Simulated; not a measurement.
**GaSI: single-point calculation**

- system: GaSI (3 atoms in the cell)
- method: DFT, r2SCAN, dispersion d4, plane waves, PAW, no spin polarisation

The structure was made by a generator, so it may or may not be a known phase. Figures and captions count atoms from 1; the log counts them from 0 in places.

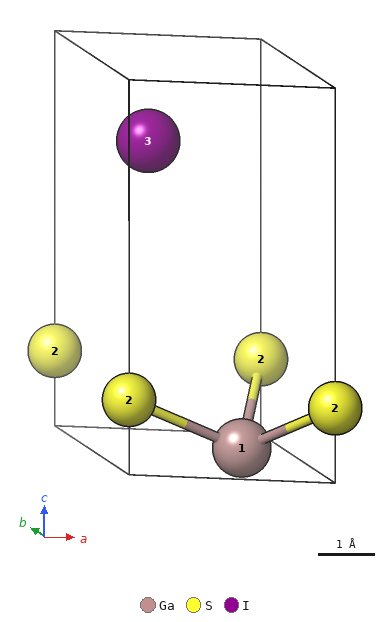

Figure 1. The structure (ball-and-stick view of the cell of the calculation, seen at an oblique angle; atoms are numbered from 1 in the order of the input). An atom can appear more than once, as a periodic image.

## Summary

| quantity | value |
| --- | --- |
| outcome | converged |
| space group (tolerance 0.01 Å) | P3m1 (156) |
| electrons treated | 36 |
| free energy | −12225.9590 eV |
| Fermi energy | 5.340 eV |
| gap on the k-point mesh | 0.88 eV |
| pressure | −1.88 GPa |
| largest force (length of the vector) | 0.223 eV/Å |
| hardware | 1 thread of AMD EPYC (Zen 5), 16 GiB of memory available, shared host |
| wall time | 13 s |
| peak memory | 0.65 GiB |

## Notes

Settings chosen away from the usual ones: hamiltonian.dispersion set to d4.

## The input
```yaml
crystal:
  lattice:
    - [3.7507906297, 0.0, 0.0]
    - [-1.8753953148, 3.2482799696, 0.0]
    - [0.0, 0.0, 7.3285096949]
  atoms:
    - { symbol: Ga, position: [0.6666666667, 0.3333333333, 0.0405870064] }
    - { symbol: S, position: [0.0, 0.0, 0.1896834265] }
    - { symbol: I, position: [0.3333333333, 0.6666666667, 0.769729557] }
basis:
  ecutwfc: 500
kpoints:
  mp_grid: { grid: [12, 12, 6] }
hamiltonian:
  xc: r2scan
  dispersion: d4
scf:
  occupations: { method: gaussian, width: 0.02 }
output:
  forces: true
  eigenvalues: true
  stress: true
```

Launched with:
```bash
dft run input.yaml --threads 1 --pin off --max-ram 2560MiB --backend cpu --events-out ev --progress --plain --runs-dir out
```

## Output
```
Engine: dft, x86_64-unknown-linux-gnu
Pseudopotentials: kind: paw
Pseudopotential: Ga, paw, valence charge 13, recommended cutoff 500 eV (meta_gga), Ga.paw
Pseudopotential: S, paw, valence charge 6, recommended cutoff 500 eV (meta_gga), S.paw
Pseudopotential: I, paw, valence charge 17, recommended cutoff 500 eV (meta_gga), I.paw
Functional definition: r2SCAN
  parameter k0 = 0.174
  parameter k1 = 0.065
  parameter a1 = 4.9479
  exchange = r2scan_x(k0 = k0, k1 = k1, a1 = a1)
  correlation = r2scan_c
Crystal: 3 atoms, lattice volume = 89.288 Å³
Basis set: ecut = 500 eV, 2259 PW (Γ), exchange–correlation on 120×120×216 points (64 copies of the dense FFT grid, shifted against one another)
Bands: 22, of which v1, the nominal top of the filled ones, is band 18 counted from 1 (17 counted from 0)
Symmetry: 6 space group operations
Space group: P3m1 (ITA 156), of the structure as read, at distance tolerance 4.5e-5 Å
k-points: 100 of 864 (time reversal used)
Non-local potential: Ga, projectors of the file, l = 0: 2, l = 1: 2, l = 2: 3, l = 3: 1
Non-local potential: S, projectors of the file, l = 0: 2, l = 1: 2, l = 2: 2
Non-local potential: I, projectors of the file, l = 0: 2, l = 1: 2, l = 2: 2, l = 3: 2
PAW form: soft (Blöchl's): semilocal exchange-correlation on the pseudo side does not see the compensation charge
PAW frozen core: Ga, regenerated for the run's functional (the file was generated under x = pbe(κ = 0.804, μ = 0.2195149727645171), c = pbe(β = 0.06672455060314922))
PAW frozen core: S, regenerated for the run's functional (the file was generated under x = pbe(κ = 0.804, μ = 0.2195149727645171), c = pbe(β = 0.06672455060314922))
PAW frozen core: I, regenerated for the run's functional (the file was generated under x = pbe(κ = 0.804, μ = 0.2195149727645171), c = pbe(β = 0.06672455060314922))
PAW one-centre angular grid: Ga, 590 points (default); XC on 160 Gauss nodes
PAW one-centre angular grid: S, 302 points (default); XC on 160 Gauss nodes
PAW one-centre angular grid: I, 590 points (default); XC on 160 Gauss nodes
Initial density: superposition of atomic densities (neutral atoms: chi_scale 0, normalization atom), corrected by the library's trained network
Initial wavefunctions: pseudopotential atomic-orbital guess
Functional: x = r2scan, c = r2scan; τ floored in thin density (d = 2e-4 eV/Å³)
SCF iter   1: F=—  HF=-12225.938262 eV  |F-HF|=—  |Δ(HF+E_count)|=         —  Δρ=7.68e-3  dr2=2.79e-2  dr2_τ=7.26e-3  ethr=1.77e-3  ⟨swp⟩=7.2  Hψ=11595  notcnv=0
preconditioner: auto → Resta (q_TF=auto, 2.345 Å⁻¹)  ε∞=3.0  [insulator: Δε(μ)=0.902 eV  Ē_g=14.136 eV  σ=0.020 eV  W_gap=1.00  n_scr=22 (ndim 8)  ℏωp=20.0 eV  f_vac=0.192  D(μ)=0.00/eV (n_scr^D=0)  ε∞_Penn≈3.0]
SCF iter   2: F=—  HF=-12225.958448 eV  |F-HF|=—  |Δ(HF+E_count)|=   2.02e-2  Δρ=3.08e-3  dr2=6.15e-3  dr2_τ=1.30e-4  ethr=7.75e-5  ⟨swp⟩=2.6  Hψ=4782  notcnv=0
SCF iter   3: F=—  HF=-12225.958758 eV  |F-HF|=—  |Δ(HF+E_count)|=   3.10e-4  Δρ=1.79e-3  dr2=1.44e-3  dr2_τ=1.69e-5  ethr=1.71e-5  ⟨swp⟩=2.0  Hψ=3903  notcnv=0
SCF iter   4: F=—  HF=-12225.958982 eV  |F-HF|=—  |Δ(HF+E_count)|=   2.24e-4  Δρ=2.48e-4  dr2=5.40e-5  dr2_τ=2.40e-6  ethr=4.00e-6  ⟨swp⟩=2.0  Hψ=3858  notcnv=0
SCF iter   5: F=—  HF=-12225.959004 eV  |F-HF|=—  |Δ(HF+E_count)|=   2.21e-5  Δρ=7.54e-5  dr2=6.50e-6  dr2_τ=1.88e-7  ethr=1.50e-7  ⟨swp⟩=3.0  Hψ=4000  notcnv=0
SCF iter   6: F=—  HF=-12225.959010 eV  |F-HF|=—  |Δ(HF+E_count)|=   6.06e-6  Δρ=2.55e-5  dr2=7.85e-7  dr2_τ=1.21e-8  ethr=1.80e-8  ⟨swp⟩=2.0  Hψ=2869  notcnv=0
SCF iter   7: F=-12225.959011 eV  HF=-12225.959011 eV  |F-HF|=3.87e-8  |Δ(HF+E_count)|=   1.08e-6  Δρ=5.36e-6  dr2=4.20e-8  dr2_τ=1.07e-9  ethr=2.78e-10  ⟨swp⟩=7.0  Hψ=10515  notcnv=0
SCF 1 converged in 7 iterations: F = -12225.959011 eV  dr2 = 4.20e-8
  greatest PAW one-centre occupation: 0.999 electrons in one spin orbital (limit 2), on the I atom at site 2 (counted from 0), in its partial waves of l = 2
SCF converged after 7 iterations
Free energy (F): -12225.959011 eV
Harris-Foulkes:  -12225.959011 eV  (|F-HF|=3.87e-8)
Internal energy: -12225.959011 eV  (E = F + TS)
E sigma→0 (E₀):  -12225.959011 eV
Fermi energy:    5.339772 eV
--- Per-component energies (eV) ---
  E_band       = -518.864427
  E_kinetic    = 408.412620
  E_local      = -5331.882349  (includes V_loc(G=0)·N_el)
  E_nonlocal   = 367.992000
  E_hartree    = 2588.338599
  E_xc         = -272.720213
  E_vxc        = -290.391041  (∫ρ·V_xc dr)
  E_paw        = -7456.362291  (= ΣΔE_a)
  E_vpaw       = -865.160078  (= ΣTr[D̂ρ^β])
  E_aug_tail   = -0.000071  (compensation charges beyond the density's cutoff)
  E_vtau       = 15.485097  (kinetic-family band-sum trace: ∫τ·v_τ [+ j·A + Jᵃ·Aᵃ] dr)
  E_ewald      = -2528.697907
  E_disp       = -0.349614  (pairwise vdW)
  E_core_change = -0.689784  (= ΣΔE_core)
  E_smearing   = -0.000000  (= −TS)
  E_closure    = -0.000000  (closes the sum)
  Σ components = -12225.959011   (vs F -12225.959011, Δ=0.00e0)
--- Forces (eV/Å), atoms counted from 1 ---
  atom   1  Ga     0.00000000     0.00000000     0.09372086
  atom   2  S     -0.00000000    -0.00000000    -0.22347646
  atom   3  I      0.00000000     0.00000000     0.12987373
  max |Σ_I F_I| component: 1.18e-4 eV/Å
--- Stress (GPa, compression-positive) ---
       -1.852182       0.000000       0.000000
        0.000000      -1.852182      -0.000000
        0.000000      -0.000000      -1.929554
  P = ⅓ Tr σ = -1.8780 GPa (-18.780 kbar)
--- Band table (eV; the first three rows and the last of 100) ---
  k-point 0: bands = ["-40.4685", "-40.4619", "-40.4619", "-40.4461", "-40.4461", "-10.6294", "-10.6224", "-10.6224", "-10.5454", "-10.5454", "-9.3310", "-8.0607", "-0.5638", "3.3649", "3.3649", "3.6682", "4.8946", "4.8946", "6.4691", "9.4620", "10.1647", "10.1647"]
  k-point 1: bands = ["-40.4685", "-40.4619", "-40.4619", "-40.4461", "-40.4461", "-10.6294", "-10.6224", "-10.6224", "-10.5454", "-10.5454", "-9.3251", "-8.0718", "-0.5036", "3.3649", "3.3649", "3.4832", "4.8955", "4.8955", "6.6002", "9.5093", "10.1556", "10.1556"]
  k-point 2: bands = ["-40.4685", "-40.4619", "-40.4619", "-40.4461", "-40.4461", "-10.6294", "-10.6224", "-10.6224", "-10.5454", "-10.5454", "-9.3129", "-8.0944", "-0.3734", "3.1410", "3.3649", "3.3649", "4.8974", "4.8974", "6.8196", "9.6073", "10.1377", "10.1377"]
  k-point 99: bands = ["-40.4661", "-40.4629", "-40.4629", "-40.4436", "-40.4435", "-10.7909", "-10.6527", "-10.5577", "-10.5447", "-10.5332", "-7.4686", "-7.2000", "-1.9324", "0.3599", "1.1502", "1.2715", "3.4141", "3.5250", "6.8277", "10.6236", "10.6285", "11.7516"]
```

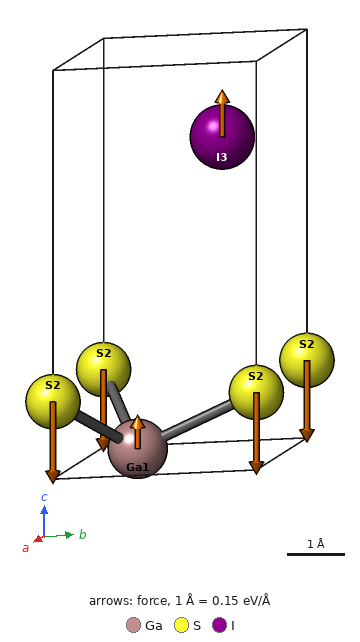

Figure 2. Forces on the atoms as orange arrows (ball-and-stick view of the cell of the calculation, seen slightly off an axis; atoms are numbered from 1 in the order of the input). The largest act on S2 (0.22 eV/Å); I3 (0.13 eV/Å); Ga1 (0.09 eV/Å). The geometry is not a stationary point of this energy.
